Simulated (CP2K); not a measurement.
# CH4O (SMILES CO): HF/def2-TZVP

Aim: the vertical ionisation energy of CH4O at HF/def2-TZVP, from 2 runs. 

Program for the calculation: CP2K 2026.2.

**Experimental background.**

NIST CCCBDB quotes, for the gas: vertical ionisation energy 10.96 eV; dipole moment 1.7 D.

How close the calculation comes is told below.

## (1) The structure to begin with

CH4O: 6 atoms, total charge 0, spin state singlet. As SMILES, `CO`. Geometry: relaxed at PBE0-D4/def2-TZVP.

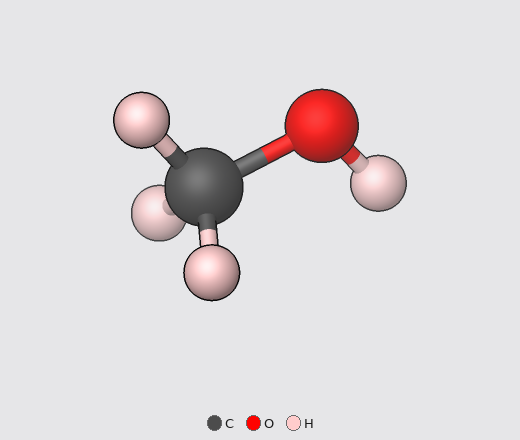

Viewed from a chosen angle; carbon dark grey, oxygen red, hydrogen pink.

## (2) A single-point energy at HF/def2-TZVP

The input, job.inp:

```
&global
    project_name job
    run_type ENERGY
    print_level MEDIUM
&end global

&force_eval
    method QUICKSTEP
    &dft
        basis_set_file_name ./def2_tzvp.basis
        potential_file_name POTENTIAL
        &qs
            method GAPW
            eps_default 1.0E-10
        &end qs
        &mgrid
            cutoff 280
            rel_cutoff 50
            ngrids 4
        &end mgrid
        &poisson
            periodic NONE
            poisson_solver MULTIPOLE
        &end poisson
        &scf
            scf_guess ATOMIC
            eps_scf 1.0E-07
            max_scf 100
            added_mos 3
            &diagonalization
                algorithm STANDARD
            &end diagonalization
            &mixing
                method DIRECT_P_MIXING
                alpha 0.4
            &end mixing
        &end scf
        &xc
            &xc_functional NONE
            &end xc_functional
            &hf
                fraction 1
                &screening
                    eps_schwarz 1.0E-10
                &end screening
                &memory
                    max_memory 1050
                &end memory
            &end hf
        &end xc
        &print
            &moments
                periodic F
                reference COM
                max_moment 1
            &end moments
            &mo ON
                energies T
                occupation_numbers T
                ndigits 6
                &each
                    qs_scf 0
                &end each
                add_last NUMERIC
            &end mo
            &lowdin ON
            &end lowdin
            &hirshfeld OFF
            &end hirshfeld
            &mo_molden ON
                ndigits 8
            &end mo_molden
        &end print
    &end dft
    &subsys
        &cell
            abc 8.7 9 9.2
            periodic NONE
        &end cell
        &coord
            C      4.254550     4.282550     4.281450
            O      4.177950     4.806450     5.587250
            H      3.478250     3.521550     4.196250
            H      5.221750     3.806350     4.077950
            H      4.070250     5.044350     3.513750
            H      4.855050     5.478450     5.686250
        &end coord
        &kind C
            basis_set def2-TZVP
            potential ALL
            lebedev_grid 194
            radial_grid 100
        &end kind
        &kind O
            basis_set def2-TZVP
            potential ALL
            lebedev_grid 194
            radial_grid 100
        &end kind
        &kind H
            basis_set def2-TZVP
            potential ALL
            lebedev_grid 194
            radial_grid 100
        &end kind
    &end subsys
&end force_eval
```

Launch:

```sh
$ OMP_NUM_THREADS=1 cp2k.psmp -i job.inp > job.out 2>&1
```

The log of the run, shortened:

```text
CP2K| version string:                                       CP2K version 2026.2
[...]
 GLOBAL| Method name                                                        CP2K
[...]
 GLOBAL| Run type                                                         ENERGY
[...]
 DFT| Spin restricted Kohn-Sham (RKS) calculation                            RKS
 DFT| Multiplicity                                                             1
[...]
 DFT| Charge                                                                   0
[...]
 QS| Method:                                                                GAPW
[...]
 QS| Density cutoff [a.u.]:                                                140.0
[...]
 QS| Relative density cutoff [a.u.]:                                        25.0
[...]
                             - Atoms:                                          6
[...]
                             - Spherical basis functions:                     86
[...]
 Number of electrons:                                                         18
[...]
     1 P_Mix/Diag. 0.40E+00    4.0     0.28319195      -115.4538976907 -1.15E+02
[...]
    15 DIIS/Diag.  0.32E-06    0.4     0.00000005      -115.0923022136 -8.10E-13
  *** SCF run converged in    15 steps ***
[...]
  Overlap energy of the core charge distribution:               0.00000239118664
  Self energy of the core charge distribution:               -107.66476268239731
  Core Hamiltonian energy:                                    -11.76046686633136
  Hartree energy:                                              32.23191048429885
  Exchange-correlation energy:                                  0.00000000000000
  Hartree-Fock Exchange energy:                               -14.86101583454787
[...]
                     Mulliken Population Analysis
 #  Atom  Element  Kind  Atomic population                           Net charge
       1     C        1          6.070044                             -0.070044
       2     O        2          8.540761                             -0.540761
       3     H        3          0.894039                              0.105961
       4     H        3          0.910925                              0.089075
       5     H        3          0.910509                              0.089491
       6     H        3          0.673722                              0.326278
 # Total charge                             18.000000                 -0.000000
[...]
  Dipole moment [Debye]
    X=  0.1200428E+01 Y=  0.5400496E+00 Z= -0.1251782E+01  Total=      1.8164911
 ENERGY| Total FORCE_EVAL ( QS ) energy [hartree]           -115.092302213589662
[...]
```

Run time: 11 s. Hardware: 1 thread of Arm Neoverse V1, shared host; peak memory 0.46 GiB.

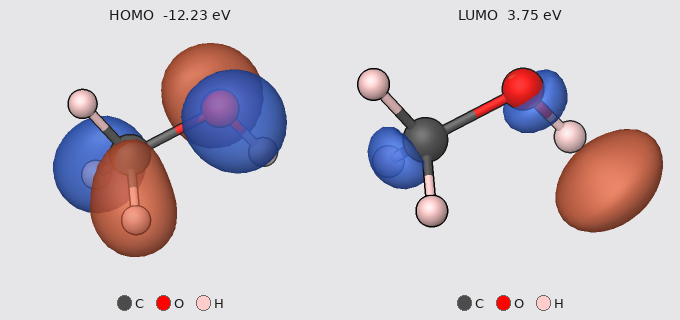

Frontier orbitals of this run, surfaces at ±0.2 Å^-3/2.

## (3) The doublet cation, same level

The input, job.inp:

```
&FORCE_EVAL
  METHOD QUICKSTEP
  &DFT
    BASIS_SET_FILE_NAME ./def2_tzvp.basis
    POTENTIAL_FILE_NAME POTENTIAL
    CHARGE 1
    MULTIPLICITY 2
    UKS T
    # Quickstep
    &QS
      METHOD GAPW
      EPS_DEFAULT 1.0E-10
    &END QS
    &MGRID
      CUTOFF 280
      REL_CUTOFF 50
      NGRIDS 4
    &END MGRID
    &POISSON
      PERIODIC NONE
      POISSON_SOLVER MULTIPOLE
    &END POISSON
    &SCF
      SCF_GUESS ATOMIC
      EPS_SCF 1.0E-06
      MAX_SCF 30
      &OT
        MINIMIZER CG
        PRECONDITIONER FULL_SINGLE_INVERSE
      &END OT
      &OUTER_SCF
        EPS_SCF 1.0E-06
        MAX_SCF 5
      &END OUTER_SCF
    &END SCF
    # functional
    &XC
      &XC_FUNCTIONAL NONE
      &END XC_FUNCTIONAL
      &HF
        FRACTION 1
        &SCREENING
          EPS_SCHWARZ 1.0E-10
        &END SCREENING
        &MEMORY
          MAX_MEMORY 1050
        &END MEMORY
      &END HF
    &END XC
    # extra output
    &PRINT
      &MOMENTS
        PERIODIC F
        REFERENCE COM
        MAX_MOMENT 1
      &END MOMENTS
      &MO_CUBES
        NLUMO 5
        NHOMO -1
        WRITE_CUBE F
      &END MO_CUBES
      &LOWDIN ON
      &END LOWDIN
      &HIRSHFELD OFF
      &END HIRSHFELD
    &END PRINT
  &END DFT
  &SUBSYS
    # vacuum box
    &CELL
      ABC 8.7 9 9.2
      PERIODIC NONE
    &END CELL
    &COORD
      C      4.254550     4.282550     4.281450
      O      4.177950     4.806450     5.587250
      H      3.478250     3.521550     4.196250
      H      5.221750     3.806350     4.077950
      H      4.070250     5.044350     3.513750
      H      4.855050     5.478450     5.686250
    &END COORD
    &KIND C
      BASIS_SET def2-TZVP
      POTENTIAL ALL
      LEBEDEV_GRID 194
      RADIAL_GRID 100
    &END KIND
    &KIND O
      BASIS_SET def2-TZVP
      POTENTIAL ALL
      LEBEDEV_GRID 194
      RADIAL_GRID 100
    &END KIND
    &KIND H
      BASIS_SET def2-TZVP
      POTENTIAL ALL
      LEBEDEV_GRID 194
      RADIAL_GRID 100
    &END KIND
  &END SUBSYS
&END FORCE_EVAL

&GLOBAL
  PROJECT job
  RUN_TYPE ENERGY
  PRINT_LEVEL MEDIUM
&END GLOBAL
```

Launch:

```sh
$ OMP_NUM_THREADS=1 cp2k.psmp -i job.inp > job.out 2>&1
```

The log of the run, shortened:

```text
CP2K| version string:                                       CP2K version 2026.2
[...]
 GLOBAL| Method name                                                        CP2K
[...]
 GLOBAL| Run type                                                         ENERGY
[...]
 DFT| Spin unrestricted (spin-polarized) Kohn-Sham calculation               UKS
 DFT| Multiplicity                                                             2
[...]
 DFT| Charge                                                                   1
[...]
 QS| Method:                                                                GAPW
[...]
 QS| Density cutoff [a.u.]:                                                140.0
[...]
 QS| Relative density cutoff [a.u.]:                                        25.0
[...]
                             - Atoms:                                          6
[...]
                             - Spherical basis functions:                     86
[...]
 Number of electrons:                                                          9
[...]
     1 OT CG       0.80E-01    4.3     0.39506824       -94.2107649732 -9.42E+01
[...]
    11 OT CG       0.89E-01    0.7     0.00000090      -114.7361042356 -7.54E-11
  *** SCF run converged in    11 steps ***
[...]
  Overlap energy of the core charge distribution:               0.00000239118664
  Self energy of the core charge distribution:               -107.66476268239731
  Core Hamiltonian energy:                                    -12.15203631614990
  Hartree energy:                                              32.78301169482626
  Exchange-correlation energy:                                  0.00000000000000
  Hartree-Fock Exchange energy:                               -14.56610032996464
[...]
  Dipole moment [Debye]
    X=  0.1477710E+01 Y=  0.1107371E+01 Z= -0.5749297E+00  Total=      1.9340222
[...]
 HOMO - LUMO gap [eV] :   14.775344
 ENERGY| Total FORCE_EVAL ( QS ) energy [hartree]           -114.736104235622051
[...]
```

It took 2.1 min on 1 thread of Arm Neoverse V1, shared host; peak memory 0.48 GiB.

## (4) What came out

At HF/def2-TZVP:

```
                                          quantity          value
                        singlet CH4O: total energy  -115.09230 Eh
                       singlet CH4O: dipole moment         1.82 D
                         singlet CH4O: HOMO energy      -12.23 eV
                         singlet CH4O: LUMO energy        3.75 eV
                       singlet CH4O: HOMO–LUMO gap       15.97 eV
                      doublet cation: total energy  -114.73610 Eh
doublet cation: HOMO energy (highest over α and β)      -22.05 eV
 doublet cation: LUMO energy (lowest over α and β)       -7.28 eV
                              doublet cation: ⟨S²⟩          0.762
vertical ionisation energy (to the doublet cation)       9.693 eV
```

In words: The vertical ionisation energy comes to 9.69 eV (224 kcal/mol). The negative HOMO energy of the first species, 12.23 eV, lies 2.53 eV above that difference. The measured vertical value is 10.96 eV (NIST CCCBDB): this level is 1.27 eV (12 %) too low. At HF/def2-TZVP: The measured dipole moment is 1.70 D (NIST CCCBDB); the computed value is 0.12 D (7 %) too high.
